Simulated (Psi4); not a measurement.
# HSE06/def2-TZVPPD run of H2Se (SMILES [SeH2])

Aim: the vertical electron affinity of H2Se at HSE06/def2-TZVPPD, from 2 runs. 

The results are computed with Psi4 1.11.

**Measured values to compare with.**

From NIST CCCBDB, for the gas: dipole moment 0.63 D.

The runs below are set against these values where they give the same quantity.

## 1. The molecule

H2Se has 3 atoms, charge 0, and is taken as a singlet. As SMILES, `[SeH2]`. The shape is that of a PBE0-D4/def2-TZVP optimisation.

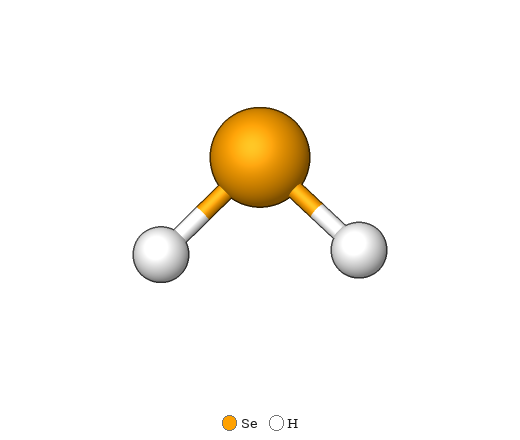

Viewed from a chosen angle; selenium orange, hydrogen white.

## 2. A single-point energy at HSE06/def2-TZVPPD

Contents of run.py:

```python
import psi4

psi4.set_memory(2200000000)
psi4.set_num_threads(1)
psi4.set_output_file('output.dat', False)

mol = psi4.geometry("""
Se     1.05949385    -0.51910777     0.52948236
H      0.08585026     2.06335416     0.27189379
H     -1.14534411    -1.54426529    -0.80135726
units bohr
symmetry c1
""")

psi4.set_options({
    'puream': True,
    'e_convergence': 1e-09,
    'd_convergence': 1e-08,
    'scf_type': 'pk',
    'dft_radial_points': 99,
    'dft_spherical_points': 590,
})

result, w = psi4.energy("hse06/def2-TZVPPD", return_wfn=True)
psi4.oeprop(w, "WIBERG_LOWDIN_INDICES", "QUADRUPOLE", "MULLIKEN_CHARGES")
print(f'total energy {result:.8f} hartree = {result * 27.211386:.5f} eV')
```

On the command line:

```bash
$ python run.py
```

output.dat, cut to the lines that bear on the results:

```text
[...]
  Running in c1 symmetry.
[...]
  Nuclear repulsion =   24.784445213580923
[...]
  Multiplicity = 1
[...]
  Nalpha       = 18
  Nbeta        = 18
[...]
    Number of basis functions: 91
[...]
   @RKS iter   1: -2401.67629475010654   -1.74147e+00   2.36048e-02 ADIIS/DIIS
[...]
   @RKS iter  10: -2402.45007100046496    2.72848e-12   3.84145e-10 DIIS
[...]
    Orbital Energies [Eh]
    ---------------------
    Doubly Occupied:
       1A   -454.279327     2A    -58.216868     3A    -52.219975
       4A    -52.218956     5A    -52.216725     6A     -7.888951
       7A     -5.813177     8A     -5.809800     9A     -5.802081
      10A     -2.137096    11A     -2.136106    12A     -2.129397
      13A     -2.126649    14A     -2.125622    15A     -0.718248
      16A     -0.418081    17A     -0.355216    18A     -0.247484
[...]
  @RKS Final Energy: -2402.45007100046496
   => Energetics <=
    Nuclear Repulsion Energy =             24.7844452135809235
    One-Electron Energy =               -3393.9205904659270345
    Two-Electron Energy =                1033.2786139884194654
    DFT Exchange-Correlation Energy =     -66.5925397365379439
    Empirical Dispersion Energy =           0.0000000000000000
    VV10 Nonlocal Energy =                  0.0000000000000000
    Total Energy =                      -2402.4500710004649591
[...]
 Multipole Moments:
 ------------------------------------------------------------------------------------
     Multipole            Electronic (a.u.)      Nuclear  (a.u.)        Total (a.u.)
 ------------------------------------------------------------------------------------
 L = 1.  Multiply by 2.5417464519 to convert [e a0] to [Debye]
 Dipole X            :          1.7216179           -1.9780759           -0.2564580
 Dipole Y            :         -0.7586069            0.8716104            0.1130035
 Dipole Z            :          0.0000000           -0.0000000            0.0000000
 Magnitude           :                                                    0.2802508
 L = 2.  Multiply by 1.3450342976 to convert [e a0^2] to [Debye ang]
 Quadrupole XX       :        -21.0788579            7.3354291          -13.7434288
 Quadrupole XY       :          0.0755802            0.2228843            0.2984646
[...]
  Mulliken Charges: (a.u.)
   Center  Symbol    Alpha    Beta     Spin     Total
       1    SE    17.07968 17.07968  0.00000 -0.15936
       2     H     0.46016  0.46016  0.00000  0.07968
       3     H     0.46016  0.46016  0.00000  0.07968
   Total alpha = 18.00000, Total beta = 18.00000, Total charge =  0.00000
  Wiberg Bond Indices using Orthogonal Lowdin Orbitals:
[...]
```

Standard output:

```text
total energy -2402.45007100 hartree = -65373.99623 eV
```

Run time: 32 s. Hardware: 1 thread of Intel Xeon at 2.50GHz (Skylake/Cascade Lake), shared host; peak memory 0.86 GiB.

## 3. The doublet anion

Contents of job.dat:

```
memory 2200 mb

molecule {
  -1 2
  Se     0.560660    -0.274700     0.280190
  H      0.045430     1.091880     0.143880
  H     -0.606090    -0.817190    -0.424060
  units angstrom
  symmetry c1
  no_reorient
  no_com
}

set {
  basis                def2-TZVPPD
  reference            uks
  puream               true
  e_convergence        1e-09
  d_convergence        1e-08
  scf_type             pk
  dft_radial_points    99
  dft_spherical_points 590
  maxiter              100
}

e_tot, wfn = energy("hse06", return_wfn=True)
oeprop(wfn, "MULLIKEN_CHARGES", "QUADRUPOLE", "LOWDIN_CHARGES", title="HSE06")
```

On the command line:

```bash
$ psi4 job.dat job.out -n 1
```

job.out, cut to the lines that bear on the results:

```text
[...]
  Running in c1 symmetry.
[...]
  Nuclear repulsion =   24.784445210941993
[...]
  Multiplicity = 2
[...]
  Nalpha       = 19
  Nbeta        = 18
[...]
    Number of basis functions: 91
[...]
   @UKS iter   1: -2401.43627111560863   -1.50145e+00   2.44488e-02 ADIIS/DIIS
[...]
   @UKS iter  18: -2402.40433428858569    7.54881e-11   2.26193e-09 DIIS
[...]
   @S^2 Observed:                7.500903293E-01
[...]
  @UKS Final Energy: -2402.40433428858569
   => Energetics <=
    Nuclear Repulsion Energy =             24.7844452109419926
    One-Electron Energy =               -3398.9288883401027306
    Two-Electron Energy =                1038.4139725855386587
    DFT Exchange-Correlation Energy =     -66.6738637449639384
    Empirical Dispersion Energy =           0.0000000000000000
    VV10 Nonlocal Energy =                  0.0000000000000000
    Total Energy =                      -2402.4043342885856873
[...]
 Multipole Moments:
 ------------------------------------------------------------------------------------
     Multipole            Electronic (a.u.)      Nuclear  (a.u.)        Total (a.u.)
 ------------------------------------------------------------------------------------
 L = 1.  Multiply by 2.5417464519 to convert [e a0] to [Debye]
 Dipole X            :        -36.7403676           34.9632970           -1.7770705
 Dipole Y            :         18.0010918          -17.1305752            0.8705166
 Dipole Z            :        -18.3610426           17.4729369           -0.8881057
 Magnitude           :                                                    2.1689884
 L = 2.  Multiply by 1.3450342976 to convert [e a0^2] to [Debye ang]
 Quadrupole XX       :        -70.6311127           39.4851088          -31.1460039
 Quadrupole XY       :         11.1977982          -16.7538559           -5.5560577
[...]
  Mulliken Charges: (a.u.)
   Center  Symbol    Alpha    Beta     Spin     Total
       1    SE    18.05913 17.09623  0.96290 -1.15536
       2     H     0.47043  0.45189  0.01855  0.07768
       3     H     0.47044  0.45189  0.01855  0.07768
   Total alpha = 19.00000, Total beta = 18.00000, Total charge = -1.00000
  Lowdin Charges: (a.u.)
   Center  Symbol    Alpha    Beta     Spin     Total
       1    SE    17.61690 16.66613  0.95077 -0.28303
       2     H     0.69155  0.66693  0.02461 -0.35848
       3     H     0.69155  0.66694  0.02461 -0.35849
[...]
```

Run time: 78 s. Hardware: 1 thread of Intel Xeon at 2.50GHz (Skylake/Cascade Lake), shared host; peak memory 0.86 GiB.

## 4. Summary of results

At HSE06/def2-TZVPPD:

```
                                         quantity           value
                       singlet H2Se: total energy  -2402.45007 Eh
                      singlet H2Se: dipole moment          0.71 D
                        singlet H2Se: HOMO energy        -6.73 eV
                        singlet H2Se: LUMO energy        -0.51 eV
                      singlet H2Se: HOMO–LUMO gap         6.23 eV
                      doublet anion: total energy  -2402.40433 Eh
doublet anion: HOMO energy (highest over α and β)         2.43 eV
 doublet anion: LUMO energy (lowest over α and β)         2.60 eV
                              doublet anion: ⟨S²⟩           0.750
vertical electron affinity (to the doublet anion)       -1.245 eV
```

What this shows: The anion lies 1.24 eV (29 kcal/mol) above the neutral: the electron isn't bound at this level, and such a value depends on the basis. Mulliken charges (singlet H2Se) run from -0.16 on Se1 to +0.08 on H2; in a basis this large or diffuse they mean little. At HSE06/def2-TZVPPD: Experiment gives 0.63 D for the dipole moment (NIST CCCBDB), so the computed value is 0.08 D (13 %) too high. The HOMO (doublet anion) lies at positive energy, 2.43 eV; only total energies tell whether the electron is bound.
